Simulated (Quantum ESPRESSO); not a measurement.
# Band-structure run, with input and output: W (part 1 of 3)

The run: band-structure run of W (P-1, 1 atom in the cell). Method and program: Kohn-Sham DFT of a periodic cell, PBE with D3(BJ), spin-orbit coupling, PseudoDojo 0.4 FR PBE stringent (Quantum ESPRESSO 7.5).

The structure derives from an entry of the Crystallography Open Database.

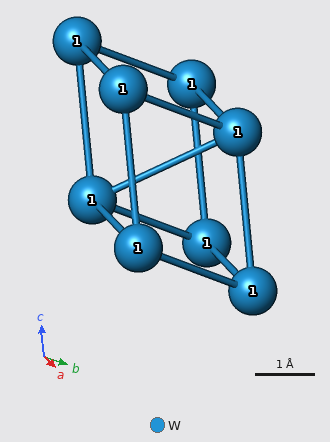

Fig. 1: The input geometry (ball-and-stick view of the cell of the calculation, seen slightly off an axis; atoms are numbered from 1 in the order of the input).

### The input
```
&CONTROL
  calculation = 'scf'
  prefix = 'pwscf'
  outdir = './tmp'
  pseudo_dir = './pseudo'
  tprnfor = .true.
  tstress = .true.
  disk_io = 'low'
/
&SYSTEM
  ibrav = 0
  nat = 1
  ntyp = 1
  ecutwfc = 74
  nbnd = 32
  occupations = 'smearing'
  smearing = 'mv'
  degauss = 0.00367493
  noncolin = .true.
  lspinorb = .true.
  starting_magnetization(1) = 0.0358
  angle1(1) = 90
  angle2(1) = 45
  vdw_corr = 'grimme-d3'
  dftd3_version = 4
/
&ELECTRONS
  conv_thr = 2d-10
  electron_maxstep = 120
  mixing_beta = 0.3
/
ATOMIC_SPECIES
W    183.8400 W.upf
CELL_PARAMETERS angstrom
  -1.5181730000    1.5615970000    1.5904480000
   1.5768850000   -1.5363550000    1.6239180000
   1.5627540000    1.5809360000   -1.5652060000
ATOMIC_POSITIONS crystal
W      0.0000000000    0.0000000000    0.0000000000
K_POINTS automatic
5 5 5 0 0 0
```

### File bands.in
```
&CONTROL
  calculation = 'bands'
  prefix = 'pwscf'
  outdir = './tmp'
  pseudo_dir = './pseudo'
  disk_io = 'low'
  verbosity = 'high'
/
&SYSTEM
  ibrav = 0
  nat = 1
  ntyp = 1
  ecutwfc = 74
  nbnd = 32
  occupations = 'smearing'
  smearing = 'mv'
  degauss = 0.00367493
  noncolin = .true.
  lspinorb = .true.
  starting_magnetization(1) = 0.0358
  angle1(1) = 90
  angle2(1) = 45
  vdw_corr = 'grimme-d3'
  dftd3_version = 4
/
&ELECTRONS
  conv_thr = 1d-08
  electron_maxstep = 120
  mixing_beta = 0.3
  diago_full_acc = .true.
/
ATOMIC_SPECIES
W    183.8400 W.upf
CELL_PARAMETERS angstrom
  -1.5181730000    1.5615970000    1.5904480000
   1.5768850000   -1.5363550000    1.6239180000
   1.5627540000    1.5809360000   -1.5652060000
ATOMIC_POSITIONS crystal
W      0.0000000000    0.0000000000    0.0000000000
K_POINTS crystal
60
 0.5000000000  0.0000000000  0.0000000000 1
 0.4285714286  0.0000000000  0.0000000000 1
 0.3571428571  0.0000000000  0.0000000000 1
 0.2857142857  0.0000000000  0.0000000000 1
 0.2142857143  0.0000000000  0.0000000000 1
 0.1428571429  0.0000000000  0.0000000000 1
 0.0714285714  0.0000000000  0.0000000000 1
 0.0000000000  0.0000000000  0.0000000000 1
 0.0000000000 -0.0714285714  0.0000000000 1
 0.0000000000 -0.1428571429  0.0000000000 1
 0.0000000000 -0.2142857143  0.0000000000 1
 0.0000000000 -0.2857142857  0.0000000000 1
 0.0000000000 -0.3571428571  0.0000000000 1
 0.0000000000 -0.4285714286  0.0000000000 1
 0.0000000000 -0.5000000000  0.0000000000 1
 0.5000000000 -0.5000000000  0.0000000000 1
 0.4285714286 -0.4285714286  0.0000000000 1
 0.3571428571 -0.3571428571  0.0000000000 1
 0.2857142857 -0.2857142857  0.0000000000 1
 0.2142857143 -0.2142857143  0.0000000000 1
 0.1428571429 -0.1428571429  0.0000000000 1
 0.0714285714 -0.0714285714  0.0000000000 1
 0.0000000000  0.0000000000  0.0000000000 1
 0.0000000000  0.0625000000 -0.0625000000 1
 0.0000000000  0.1250000000 -0.1250000000 1
 0.0000000000  0.1875000000 -0.1875000000 1
 0.0000000000  0.2500000000 -0.2500000000 1
 0.0000000000  0.3125000000 -0.3125000000 1
 0.0000000000  0.3750000000 -0.3750000000 1
 0.0000000000  0.4375000000 -0.4375000000 1
 0.0000000000  0.5000000000 -0.5000000000 1
 0.5000000000  0.5000000000 -0.5000000000 1
 0.4545454545  0.4545454545 -0.4545454545 1
 0.4090909091  0.4090909091 -0.4090909091 1
 0.3636363636  0.3636363636 -0.3636363636 1
 0.3181818182  0.3181818182 -0.3181818182 1
 0.2727272727  0.2727272727 -0.2727272727 1
 0.2272727273  0.2272727273 -0.2272727273 1
 0.1818181818  0.1818181818 -0.1818181818 1
 0.1363636364  0.1363636364 -0.1363636364 1
 0.0909090909  0.0909090909 -0.0909090909 1
 0.0454545455  0.0454545455 -0.0454545455 1
 0.0000000000  0.0000000000  0.0000000000 1
 0.0000000000  0.0000000000 -0.0625000000 1
 0.0000000000  0.0000000000 -0.1250000000 1
 0.0000000000  0.0000000000 -0.1875000000 1
 0.0000000000  0.0000000000 -0.2500000000 1
 0.0000000000  0.0000000000 -0.3125000000 1
 0.0000000000  0.0000000000 -0.3750000000 1
 0.0000000000  0.0000000000 -0.4375000000 1
 0.0000000000  0.0000000000 -0.5000000000 1
 0.5000000000  0.0000000000 -0.5000000000 1
 0.4375000000  0.0000000000 -0.4375000000 1
 0.3750000000  0.0000000000 -0.3750000000 1
 0.3125000000  0.0000000000 -0.3125000000 1
 0.2500000000  0.0000000000 -0.2500000000 1
 0.1875000000  0.0000000000 -0.1875000000 1
 0.1250000000  0.0000000000 -0.1250000000 1
 0.0625000000  0.0000000000 -0.0625000000 1
 0.0000000000  0.0000000000  0.0000000000 1
```

Hardware: 1 thread of Arm Neoverse V2, 24 GiB of memory available, shared host.

Launch command:
```bash
OMP_NUM_THREADS=1 pw.x -in pw.in > pw.out
OMP_NUM_THREADS=1 pw.x -in bands.in > bands.out
```

### What the program printed
```
This program is part of the open-source Quantum ESPRESSO suite
     for quantum simulation of materials; please cite
         "P. Giannozzi et al., J. Phys.:Condens. Matter 21 395502 (2009);
         "P. Giannozzi et al., J. Phys.:Condens. Matter 29 465901 (2017);
         "P. Giannozzi et al., J. Chem. Phys. 152 154105 (2020);
          URL
     in publications or presentations arising from this work. More details at

     Fixed quantization axis for GGA:     0.707107    0.707107    0.000000
     Message from routine setup:
     using ibrav=0 with symmetry is DISCOURAGED, use correct ibrav instead

     G-vector sticks info
     --------------------
     sticks:   dense  smooth     PW     G-vecs:    dense   smooth      PW
     Sum         589     589    203                 9183     9183    1823

     Using Slab Decomposition

     bravais-lattice index     =            0
     lattice parameter (alat)  =       5.0963  a.u.
     unit-cell volume          =     106.9449 (a.u.)^3
     number of atoms/cell      =            1
     number of atomic types    =            1
     number of electrons       =        14.00
     number of Kohn-Sham states=           32
     kinetic-energy cutoff     =      74.0000  Ry
     charge density cutoff     =     296.0000  Ry
     scf convergence threshold =      2.0E-10
     mixing beta               =       0.3000
     number of iterations used =            8  plain     mixing
     Exchange-correlation= PBE
                           (   1   4   3   4   0   0   0)
     Noncollinear calculation with spin-orbit

     celldm(1)=   5.096294  celldm(2)=   0.000000  celldm(3)=   0.000000
     celldm(4)=   0.000000  celldm(5)=   0.000000  celldm(6)=   0.000000

     crystal axes: (cart. coord. in units of alat)
               a(1) = (  -0.562945   0.579046   0.589744 )
               a(2) = (   0.584715  -0.569687   0.602155 )
               a(3) = (   0.579475   0.586217  -0.580385 )

     reciprocal axes: (cart. coord. in units 2 pi/alat)
               b(1) = ( -0.027670  0.851878  0.832812 )
               b(2) = (  0.843826 -0.018587  0.823730 )
               b(3) = (  0.847362  0.846331 -0.022124 )

     PseudoPot. # 1 for W  read from file:
     W.upf
     Pseudo is Norm-conserving + core correction, Zval = 14.0
     Generated using ONCVPSP code by D. R. Hamann
     Using radial grid of 1396 points, 14 beta functions with:
                l(1) =   0
                l(2) =   0
                l(3) =   1
                l(4) =   1
                l(5) =   1
                l(6) =   1
                l(7) =   2
                l(8) =   2
                l(9) =   2
               l(10) =   2
               l(11) =   3
               l(12) =   3
               l(13) =   3
               l(14) =   3

     atomic species   valence    mass     pseudopotential
     W                14.00   183.84000     W ( 1.00)

      2 Sym. Ops., with inversion, found

   Cartesian axes

     site n.     atom                  positions (alat units)
         1        W      tau(   1) = (   0.0000000   0.0000000   0.0000000  )

     --------------------------------------------
     DFT-D3 Dispersion Correction (3-body terms):
     --------------------------------------------
       Reference C6 values for interpolation:

         atom   Coordination number   C6
         W          0.000          1628.72
         W          1.929          1086.81
         W         10.915           796.19

       Values used:

         atom   Coordination number  R0_AB[au]  C6      C8
         W         11.760            3.766    796.19 128250.55

         Molecular C6 ( Ry / a.u.^6 ) =       796.19

     number of k points=    63  Marzari-Vanderbilt smearing, width (Ry)=  0.0037
                       cart. coord. in units 2pi/alat
        k(    1) = (   0.0000000   0.0000000   0.0000000), wk =   0.0080000
        k(    2) = (   0.1694724   0.1692663  -0.0044247), wk =   0.0160000
        k(    3) = (   0.3389448   0.3385326  -0.0088494), wk =   0.0160000
        k(    4) = (   0.1687652  -0.0037175   0.1647460), wk =   0.0160000
        k(    5) = (   0.3382376   0.1655488   0.1603212), wk =   0.0160000
        k(    6) = (   0.5077100   0.3348151   0.1558965), wk =   0.0160000
        k(    7) = (  -0.1701797  -0.3422501   0.1735954), wk =   0.0160000
        k(    8) = (  -0.0007073  -0.1729838   0.1691707), wk =   0.0160000
        k(    9) = (   0.3375303  -0.0074349   0.3294919), wk =   0.0160000
        k(   10) = (   0.5070027   0.1618314   0.3250672), wk =   0.0160000
        k(   11) = (   0.6764751   0.3310977   0.3206425), wk =   0.0160000
        k(   12) = (  -0.0014145  -0.3459675   0.3383414), wk =   0.0160000
        k(   13) = (   0.1680579  -0.1767012   0.3339166), wk =   0.0160000
        k(   14) = (  -0.0055340   0.1703756   0.1665625), wk =   0.0160000
        k(   15) = (   0.1639384   0.3396419   0.1621378), wk =   0.0160000
        k(   16) = (   0.3334108   0.5089082   0.1577130), wk =   0.0160000
        k(   17) = (  -0.3444788  -0.1681570   0.1754119), wk =   0.0160000
        k(   18) = (  -0.1750064   0.0011093   0.1709872), wk =   0.0160000
        k(   19) = (   0.1632312   0.1666581   0.3313084), wk =   0.0160000
        k(   20) = (   0.3327036   0.3359244   0.3268837), wk =   0.0160000
        k(   21) = (   0.5021760   0.5051907   0.3224590), wk =   0.0160000
        k(   22) = (  -0.1757137  -0.1718745   0.3401579), wk =   0.0160000
        k(   23) = (  -0.0062413  -0.0026082   0.3357332), wk =   0.0160000
        k(   24) = (   0.3319963   0.1629406   0.4960544), wk =   0.0160000
        k(   25) = (   0.5014687   0.3322069   0.4916297), wk =   0.0160000
        k(   26) = (   0.6709412   0.5014732   0.4872049), wk =   0.0160000
        k(   27) = (  -0.0069485  -0.1755920   0.5049038), wk =   0.0160000
        k(   28) = (   0.1625239  -0.0063257   0.5004791), wk =   0.0160000
        k(   29) = (  -0.3430643   0.1778105  -0.1629294), wk =   0.0160000
        k(   30) = (  -0.1735919   0.3470768  -0.1673541), wk =   0.0160000
        k(   31) = (  -0.0041195   0.5163431  -0.1717789), wk =   0.0160000
        k(   32) = (  -0.6820091  -0.1607221  -0.1540800), wk =   0.0160000
        k(   33) = (  -0.5125367   0.0085442  -0.1585047), wk =   0.0160000
        k(   34) = (  -0.1742991   0.1740930   0.0018165), wk =   0.0160000
        k(   35) = (  -0.0048267   0.3433593  -0.0026082), wk =   0.0160000
        k(   36) = (   0.1646457   0.5126256  -0.0070329), wk =   0.0160000
        k(   37) = (  -0.5132440  -0.1644396   0.0106660), wk =   0.0160000
        k(   38) = (  -0.3437716   0.0048267   0.0062413), wk =   0.0160000
        k(   39) = (  -0.0110680   0.3407511   0.3331250), wk =   0.0160000
        k(   40) = (   0.1584044   0.5100174   0.3287002), wk =   0.0160000
        k(   41) = (   0.3278769   0.6792837   0.3242755), wk =   0.0160000
        k(   42) = (  -0.3500128   0.0022185   0.3419744), wk =   0.0160000
        k(   43) = (  -0.1805404   0.1714848   0.3375497), wk =   0.0160000
        k(   44) = (   0.1576972   0.3370337   0.4978709), wk =   0.0160000
        k(   45) = (   0.3271696   0.5063000   0.4934462), wk =   0.0160000
        k(   46) = (   0.4966420   0.6755663   0.4890215), wk =   0.0160000
        k(   47) = (  -0.1812477  -0.0014989   0.5067204), wk =   0.0160000
        k(   48) = (  -0.0117752   0.1677674   0.5022956), wk =   0.0160000
        k(   49) = (   0.3264623   0.3333162   0.6626169), wk =   0.0160000
        k(   50) = (   0.4959347   0.5025825   0.6581921), wk =   0.0160000
        k(   51) = (   0.6654072   0.6718488   0.6537674), wk =   0.0160000
        k(   52) = (  -0.0124825  -0.0052164   0.6714663), wk =   0.0160000
        k(   53) = (   0.1569899   0.1640499   0.6670416), wk =   0.0160000
        k(   54) = (  -0.3485983   0.3481860   0.0036331), wk =   0.0160000
        k(   55) = (  -0.1791259   0.5174523  -0.0007917), wk =   0.0160000
        k(   56) = (  -0.0096534   0.6867186  -0.0052164), wk =   0.0160000
        k(   57) = (  -0.6875431   0.0096534   0.0124825), wk =   0.0160000
        k(   58) = (  -0.5180707   0.1789197   0.0080578), wk =   0.0160000
        k(   59) = (  -0.1798331   0.3444686   0.1683790), wk =   0.0160000
        k(   60) = (  -0.0103607   0.5137349   0.1639543), wk =   0.0160000
        k(   61) = (   0.1591117   0.6830012   0.1595296), wk =   0.0160000
        k(   62) = (  -0.5187780   0.0059360   0.1772285), wk =   0.0160000
        k(   63) = (  -0.3493056   0.1752023   0.1728037), wk =   0.0160000

     Dense  grid:     9183 G-vectors     FFT dimensions: (  27,  30,  30)

     Generating pointlists ...
     new r_m :   0.4125 (alat units)  2.1022 (a.u.) for type    1

     Initial potential from superposition of free atoms

     starting charge      13.9995, renormalised to      14.0000

 ==============================================================================
     atom number    1 relative position :    0.0000   0.0000   0.0000
     charge :    11.625275  (integrated on a sphere of radius 0.412)
     magnetization :          0.294287    0.294287    0.000000
     magnetization/charge:    0.025314    0.025314    0.000000
     polar coord.: r, theta, phi [deg] :     0.416185   90.000000   45.000000

 ==============================================================================
     Starting wfcs are   20 randomized atomic wfcs +   12 random wfcs

     Self-consistent Calculation

     iteration #  1     ecut=    74.00 Ry     beta= 0.30
     Davidson diagonalization with overlap
     ethr =  1.00E-02,  avg # of iterations =  7.0

     Threshold (ethr) on eigenvalues was too large:
     Diagonalizing with lowered threshold

     Davidson diagonalization with overlap
     ethr =  2.85E-04,  avg # of iterations =  4.4

     total energy              =    -152.04944321 Ry
     estimated scf accuracy    <       0.03970939 Ry

     total magnetization       =     0.02     0.02    -0.00 Bohr mag/cell
     absolute magnetization    =     0.03 Bohr mag/cell

     iteration #  2     ecut=    74.00 Ry     beta= 0.30
     Davidson diagonalization with overlap
     ethr =  2.84E-04,  avg # of iterations =  1.4

     total energy              =    -152.04734552 Ry
     estimated scf accuracy    <       0.01232020 Ry

     total magnetization       =     0.02     0.02     0.00 Bohr mag/cell
     absolute magnetization    =     0.02 Bohr mag/cell

     iteration #  3     ecut=    74.00 Ry     beta= 0.30
     Davidson diagonalization with overlap
     ethr =  8.80E-05,  avg # of iterations =  3.1

     total energy              =    -152.04911258 Ry
     estimated scf accuracy    <       0.00067794 Ry

     total magnetization       =     0.01     0.01     0.00 Bohr mag/cell
     absolute magnetization    =     0.01 Bohr mag/cell
```

Run time: the PBE+D3(BJ) band structure with spin-orbit coupling behind this took 2.3 min on one thread of Arm Neoverse V2. The machine was shared with other jobs.
